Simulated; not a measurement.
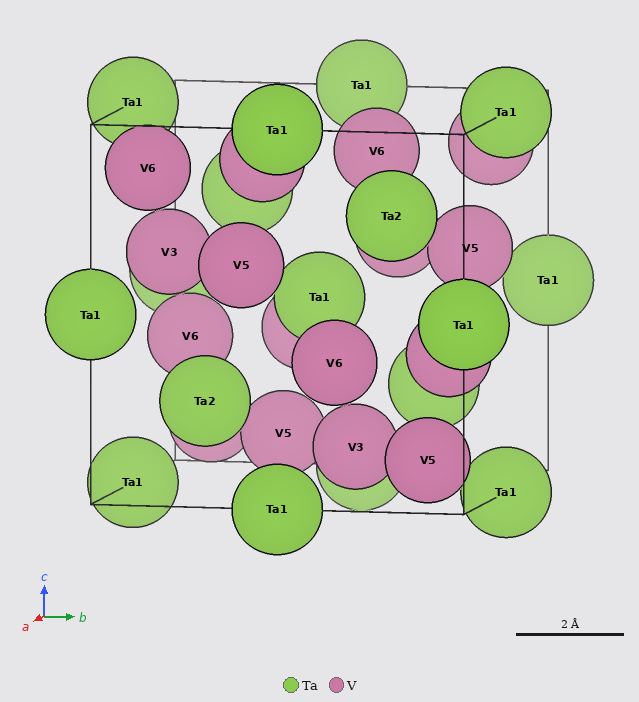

Figure 1. The starting structure (spheres-only view of the cell 4 times as large as that of the calculation, set on its symmetry axes, seen slightly off an axis; atoms are numbered from 1 in the order of the input). An atom can appear more than once, as a periodic image.

# Geometry relaxation, with input and output: TaV2 (part 1 of 3)

- system: TaV2 (6 atoms in the cell)
- method: DFT r2SCAN, scalar-relativistic, plane waves, PAW, spin-polarised

The structure derives from an entry of the Crystallography Open Database. Figures and captions count atoms from 1; the log counts them from 0 in places.

Input:
```yaml
crystal:
  lattice:
    - [0.0, 3.58, 3.58]
    - [3.58, 0.0, 3.58]
    - [3.58, 3.58, 0.0]
  atoms:
    - { symbol: Ta, position: [0.5, 0.5, 0.5] }
    - { symbol: Ta, position: [0.75, 0.75, 0.75] }
    - { symbol: V, position: [0.125, 0.125, 0.125], spin: 0.17 }
    - { symbol: V, position: [0.625, 0.125, 0.125], spin: 0.17 }
    - { symbol: V, position: [0.125, 0.125, 0.625], spin: 0.17 }
    - { symbol: V, position: [0.125, 0.625, 0.125], spin: 0.17 }
basis:
  ecutwfc: 500
kpoints:
  mp_grid: { grid: [8, 8, 8] }
hamiltonian:
  xc: r2scan
scf:
  occupations: { method: gaussian, width: 0.1 }
output:
  forces: true
  stress: true
  eigenvalues: true
  populations: true
  write_density: true
  write_potential: true
  elf: true
  volumetric_format: npy
magnetization:
  spin_polarized: true
relax:
  adjacent_minimum: "off"
  f_tol: 0.005
  max_steps: 80
  cell: { stress_tol: 0.05 }
```

Machine: 1 thread of Arm Neoverse V1, 24 GiB of memory available, shared host.

Launched with:
```bash
dft run input.yaml --threads 1 --pin off --max-ram 2560MiB --backend cpu --events-out ev --progress --plain --runs-dir out
```

Log:
```
Engine: dft, aarch64-unknown-linux-gnu
Pseudopotentials: kind: paw
Pseudopotential: Ta, paw, valence charge 13, recommended cutoff 500 eV (meta_gga), Ta.paw
Pseudopotential: V, paw, valence charge 13, recommended cutoff 500 eV (meta_gga), V.paw
Functional definition: r2SCAN
  parameter k0 = 0.174
  parameter k1 = 0.065
  parameter a1 = 4.9479
  exchange = r2scan_x(k0 = k0, k1 = k1, a1 = a1)
  correlation = r2scan_c
Crystal: 6 atoms, lattice volume = 91.765 Å³
Basis set: ecut = 500 eV, 2277 PW (Γ), exchange–correlation on 160×160×160 points (64 copies of the dense FFT grid, shifted against one another)
Bands: 48, of which v1, the nominal top of the filled ones, is band 39 counted from 1 (38 counted from 0)
Symmetry: 48 space group operations
Space group: Fd-3m (ITA 227), of the structure as read, at distance tolerance 4.5e-5 Å
Magnetic group: BNS 227.128 (UNI 1630), of the structure as read, at distance tolerance 4.5e-5 Å
k-points: 29 of 512
Non-local potential: Ta, projectors of the file, l = 0: 3, l = 1: 2, l = 2: 2, l = 3: 1
Non-local potential: V, projectors of the file, l = 0: 3, l = 1: 2, l = 2: 3, l = 3: 1
PAW form: soft (Blöchl's): semilocal exchange-correlation on the pseudo side does not see the compensation charge
PAW frozen core: Ta, regenerated for the run's functional (the file was generated under x = pbe(κ = 0.804, μ = 0.2195149727645171), c = pbe(β = 0.06672455060314922))
PAW frozen core: V, regenerated for the run's functional (the file was generated under x = pbe(κ = 0.804, μ = 0.2195149727645171), c = pbe(β = 0.06672455060314922))
PAW one-centre angular grid: Ta, 590 points (default); XC on 160 Gauss nodes
PAW one-centre angular grid: V, 590 points (default); XC on 160 Gauss nodes
Initial density: superposition of atomic densities (chi_scale 0.1, normalization cell)
Starting moments: Σ|m| = 0.68 μB on 4 of 6 sites
Initial wavefunctions: pseudopotential atomic-orbital guess
Functional: x = r2scan, c = r2scan; τ floored in thin density (d = 2e-4 eV/Å³)
SCF iter   1: F=—  HF=-31558.802778 eV  |F-HF|=—  |Δ(HF+E_count)|=         —  Δρ=4.00e-2 (↑4.00e-2 ↓3.70e-2)  dr2=5.76e0  dr2_τ=3.77e-2  dr2_m=5.99e-3  M=0.604 μB ∫|m|=0.729 μB  β_m=1.00  ethr=3.10e-3  ⟨swp⟩=5.2  Hψ=10729  notcnv=0
Mixer restart at iter 1: flushing history
preconditioner: auto → Kerker (q_TF=auto, 2.655 Å⁻¹)  [metal: Δε(μ)=0.001 eV  Ē_g=4.243 eV  σ=0.100 eV  W_gap=0.01  n_scr=26 (ndim 8)  ℏωp=21.2 eV  f_vac=0.000  D(μ)=7.53/eV (n_scr^D=88)]
spin=Collinear: Kerker preconditioning applied to the charge; magnetization (m = ρ↑ − ρ↓) channel mixes plain (no charge-response kernel on spin).
SCF iter   2: F=—  HF=-31556.986148 eV  |F-HF|=—  |Δ(HF+E_count)|=    1.82e0  Δρ=2.47e-2 (↑2.41e-2 ↓2.47e-2)  dr2=3.18e0  dr2_τ=1.28e-2  dr2_m=4.69e-3  M=0.739 μB ∫|m|=0.924 μB  β_m=0.56  ethr=3.10e-3  ⟨swp⟩=2.3  Hψ=4770  notcnv=0  defer=192  κ⁻¹=1.0e0(r=1)
SCF iter   3: F=—  HF=-31557.073416 eV  |F-HF|=—  |Δ(HF+E_count)|=   8.73e-2  Δρ=1.44e-2 (↑1.44e-2 ↓1.38e-2)  dr2=1.57e0  dr2_τ=5.77e-3  dr2_m=2.81e-3  M=0.824 μB ∫|m|=1.076 μB  β_m=1.00  ethr=3.10e-3  ⟨swp⟩=2.7  Hψ=3975  notcnv=0  defer=192  κ⁻¹=7.5e-2(r=2)
SCF iter   4: F=—  HF=-31557.593017 eV  |F-HF|=—  |Δ(HF+E_count)|=   5.20e-1  Δρ=4.92e-3 (↑3.40e-3 ↓4.92e-3)  dr2=1.05e-1  dr2_τ=1.24e-3  dr2_m=1.44e-3  M=0.790 μB ∫|m|=1.056 μB  β_m=1.00  ethr=2.02e-3  ⟨swp⟩=3.0  Hψ=4301  notcnv=0  defer=194  κ⁻¹=2.2e-2(r=3)
SCF iter   5: F=—  HF=-31557.566556 eV  |F-HF|=—  |Δ(HF+E_count)|=         —  Δρ=3.65e-3 (↑3.42e-3 ↓3.65e-3)  dr2=1.67e-2  dr2_τ=4.87e-4  dr2_m=4.24e-3  M=0.640 μB ∫|m|=0.847 μB  β_m=1.00  ethr=1.35e-4  ⟨swp⟩=2.4  Hψ=4385  notcnv=0  defer=179
Mixer restart at iter 5: flushing history
SCF iter   6: F=—  HF=-31557.587162 eV  |F-HF|=—  |Δ(HF+E_count)|=   2.06e-2  Δρ=2.51e-3 (↑2.47e-3 ↓2.51e-3)  dr2=8.74e-3  dr2_τ=2.55e-4  dr2_m=1.56e-3  M=0.567 μB ∫|m|=0.728 μB  β_m=1.00  ethr=2.14e-5  ⟨swp⟩=2.1  Hψ=3573  notcnv=0  defer=178  κ⁻¹=1.0e0(r=1)
SCF iter   7: F=—  HF=-31557.613957 eV  |F-HF|=—  |Δ(HF+E_count)|=   2.68e-2  Δρ=1.21e-3 (↑1.21e-3 ↓8.63e-4)  dr2=1.96e-3  dr2_τ=3.05e-5  dr2_m=3.06e-4  M=0.404 μB ∫|m|=0.480 μB  β_m=1.00  ethr=1.12e-5  ⟨swp⟩=2.0  Hψ=5366  notcnv=0  defer=191  κ⁻¹=2.6e-2(r=2)
SCF iter   8: F=—  HF=-31557.618546 eV  |F-HF|=—  |Δ(HF+E_count)|=   4.59e-3  Δρ=7.87e-4 (↑7.87e-4 ↓4.79e-4)  dr2=1.10e-3  dr2_τ=1.05e-5  dr2_m=1.45e-4  M=0.328 μB ∫|m|=0.380 μB  β_m=1.00  ethr=2.51e-6  ⟨swp⟩=2.3  Hψ=4233  notcnv=0  defer=191  κ⁻¹=9.1e-3(r=3)
SCF iter   9: F=—  HF=-31557.620102 eV  |F-HF|=—  |Δ(HF+E_count)|=   1.56e-3  Δρ=3.65e-4 (↑8.89e-5 ↓3.65e-4)  dr2=1.65e-4  dr2_τ=2.88e-6  dr2_m=3.30e-5  M=0.210 μB ∫|m|=0.241 μB  β_m=1.00  ethr=1.41e-6  ⟨swp⟩=2.2  Hψ=4993  notcnv=0  defer=191  κ⁻¹=1.0e-3(r=4)
SCF iter  10: F=—  HF=-31557.620164 eV  |F-HF|=—  |Δ(HF+E_count)|=   6.16e-5  Δρ=2.90e-4 (↑1.54e-4 ↓2.90e-4)  dr2=3.97e-5  dr2_τ=1.91e-6  dr2_m=3.40e-5  M=0.212 μB ∫|m|=0.241 μB  β_m=1.00  ethr=2.12e-7  ⟨swp⟩=2.0  Hψ=4936  notcnv=0  defer=191  κ⁻¹=2.0e-4(r=5)
SCF iter  11: F=—  HF=-31557.620336 eV  |F-HF|=—  |Δ(HF+E_count)|=   1.72e-4  Δρ=1.56e-4 (↑1.29e-4 ↓1.56e-4)  dr2=5.65e-6  dr2_τ=6.99e-7  dr2_m=1.62e-5  M=0.157 μB ∫|m|=0.173 μB  β_m=1.00  ethr=5.08e-8  ⟨swp⟩=2.5  Hψ=5193  notcnv=0  defer=191  κ⁻¹=3.6e-5(r=6)
SCF iter  12: F=—  HF=-31557.620380 eV  |F-HF|=—  |Δ(HF+E_count)|=   4.41e-5  Δρ=1.16e-4 (↑1.16e-4 ↓9.44e-5)  dr2=8.63e-7  dr2_τ=4.23e-7  dr2_m=9.10e-6  M=0.124 μB ∫|m|=0.135 μB  β_m=1.00  ethr=7.24e-9  ⟨swp⟩=3.0  Hψ=5694  notcnv=0  defer=191  κ⁻¹=2.2e-5(r=7)
SCF iter  13: F=—  HF=-31557.620403 eV  |F-HF|=—  |Δ(HF+E_count)|=   2.32e-5  Δρ=8.61e-5 (↑8.61e-5 ↓8.17e-5)  dr2=1.88e-7  dr2_τ=2.63e-7  dr2_m=5.83e-6  M=0.102 μB ∫|m|=0.111 μB  β_m=1.00  ethr=1.11e-9  ⟨swp⟩=3.0  Hψ=5969  notcnv=0  defer=191  κ⁻¹=9.9e-6(r=8)
SCF iter  14: F=—  HF=-31557.620419 eV  |F-HF|=—  |Δ(HF+E_count)|=   1.62e-5  Δρ=6.53e-5 (↑6.27e-5 ↓6.53e-5)  dr2=1.05e-7  dr2_τ=1.49e-7  dr2_m=3.40e-6  M=0.078 μB ∫|m|=0.086 μB  β_m=1.00  ethr=2.42e-10  ⟨swp⟩=3.8  Hψ=6160  notcnv=0  defer=191  κ⁻¹=4.9e-6(r=8)
SCF iter  15: F=—  HF=-31557.620443 eV  |F-HF|=—  |Δ(HF+E_count)|=   2.33e-5  Δρ=1.81e-5 (↑1.38e-5 ↓1.81e-5)  dr2=2.06e-7  dr2_τ=1.05e-8  dr2_m=1.44e-7  M=0.016 μB ∫|m|=0.018 μB  β_m=1.00  ethr=1.34e-10  ⟨swp⟩=4.1  Hψ=8167  notcnv=0  defer=189  κ⁻¹=2.5e-6(r=8)
SCF iter  16: F=—  HF=-31557.620444 eV  |F-HF|=—  |Δ(HF+E_count)|=   1.07e-6  Δρ=8.27e-6 (↑6.41e-6 ↓8.27e-6)  dr2=5.76e-8  dr2_τ=3.12e-9  dr2_m=9.95e-9  M=0.002 μB ∫|m|=0.002 μB  β_m=1.00  ethr=1.34e-10  ⟨swp⟩=3.4  Hψ=6037  notcnv=0  defer=189  κ⁻¹=1.4e-6(r=8)
SCF iter  17: F=—  HF=-31557.620444 eV  |F-HF|=—  |Δ(HF+E_count)|=   9.03e-8  Δρ=2.89e-6 (↑2.45e-6 ↓2.89e-6)  dr2=2.11e-8  dr2_τ=3.09e-10  dr2_m=3.45e-10  M=0.000 μB ∫|m|=0.000 μB  β_m=1.00  ethr=7.38e-11  ⟨swp⟩=2.1  Hψ=4957  notcnv=0  defer=189  κ⁻¹=2.8e-5(r=8)
SCF iter  18: F=—  HF=-31557.620444 eV  |F-HF|=—  |Δ(HF+E_count)|=   8.01e-9  Δρ=2.46e-6 (↑1.53e-6 ↓2.46e-6)  dr2=7.20e-9  dr2_τ=1.70e-10  dr2_m=1.50e-9  M=0.001 μB ∫|m|=0.001 μB  β_m=1.00  ethr=2.71e-11  ⟨swp⟩=12.4  Hψ=18152  notcnv=0  κ⁻¹=5.5e-5(r=8)
SCF iter  19: F=—  HF=-31557.620444 eV  |F-HF|=—  |Δ(HF+E_count)|=   1.00e-8  Δρ=1.88e-6 (↑7.79e-7 ↓1.88e-6)  dr2=7.68e-9  dr2_τ=8.32e-11  dr2_m=5.60e-10  M=0.000 μB ∫|m|=0.000 μB  β_m=1.00  ethr=9.23e-12  ⟨swp⟩=7.0  Hψ=13839  notcnv=0  κ⁻¹=2.9e-5(r=8)
SCF iter  20: F=-31557.620444 eV  HF=-31557.620444 eV  |F-HF|=3.57e-10  |Δ(HF+E_count)|=   3.83e-9  Δρ=5.44e-7 (↑5.44e-7 ↓3.92e-7)  dr2=1.16e-9  dr2_τ=9.84e-12  dr2_m=1.20e-11  M=-0.000 μB ∫|m|=0.000 μB  ethr=9.23e-12  ⟨swp⟩=7.0  Hψ=13575  notcnv=0
WARN: the starting moments were not kept: the SCF closed with an absolute magnetisation of 2.9e-4 μB, where they sum to 0.68 μB in size (4 sites). That is at most 0.1 of that sum. Measured as dr2_m measures the in/out step, that magnetisation stands 7.5e-9 eV from none, at or under the dr2_threshold of 1.0e-7 eV: it is no larger than a step whose dr2_m would equal this threshold. The system may hold no moment; this SCF shows only that its start led to no more than that. To try another start: raise the starting moments (crystal.atoms[].spin, magnetization.per_species, magnetization.initial_magnetization, or on a non-collinear deck that types none of these the spinor_matrix: blocks that start its atoms; where the total moment is fixed, keep their sum and leave initial_magnetization as it is; typed ones take the place of any that the run laid by itself, positive ones on a crystal's lanthanoids without a Hubbard term where scf.initial_density.shell_occupations: [] is typed) or, if the notice of its spin-set hold's release reads "site moments contracting" or "site moments show no strong build", lengthen the hold (scf.mixing.spin_hold: { on: { confirm: 4 } }). Each may lead to a state that holds a moment. A second SCF, from the converged charge density, with the starting moments and any scf.initial_density.shell_occupations laid on it anew, would have followed, and was not run: the deck does not ask for one (magnetization.retry_lost_moments is false, the default). To let it run, set magnetization.retry_lost_moments: true and run the deck again, where that key's refused combinations let it; where memory then withholds it, that run's warning says so.
SCF 1 converged in 20 iterations: F = -31557.620444 eV  dr2 = 1.16e-9
  greatest PAW one-centre occupation: 1.000 electrons in one spin orbital (limit 2), on the V atom at site 4 (counted from 0), in its partial waves of l = 1
relax step   1: F+E_penalty+E_count = -31557.62044383 eV  Δ(F+E_penalty+E_count) = +0.000e0 eV  max|allowed force component| = 1.253e-18 eV/Å  Δτ_max = 0.0000 Å  P = -4.873 GPa  Ω = 91.765 Å³  (20 SCF iters, dr2 threshold 1.00e-7 eV, accepted)
Crystal: 6 atoms, lattice volume = 87.824 Å³
Basis set: ecut = 500 eV, 2229 PW (Γ), exchange–correlation on 160×160×160 points (64 copies of the dense FFT grid, shifted against one another)
Initial density: handed on by an earlier stage of this run
Starting moments: Σ|m| = 0.68 μB on 4 of 6 sites; this step starts from the density that it was given
Initial wavefunctions: those handed on with the density
iter 1 solved again at ethr=2.20e-5 eV; its pass at ethr=3.10e-3 eV (dr2=1.72e-2 eV) is discarded
```

Cost: the r2SCAN cell relaxation behind this (6 atoms in its input) took 5.1 min of wall time on one thread of Arm Neoverse V1. The machine was shared with other jobs. The program was a development build.
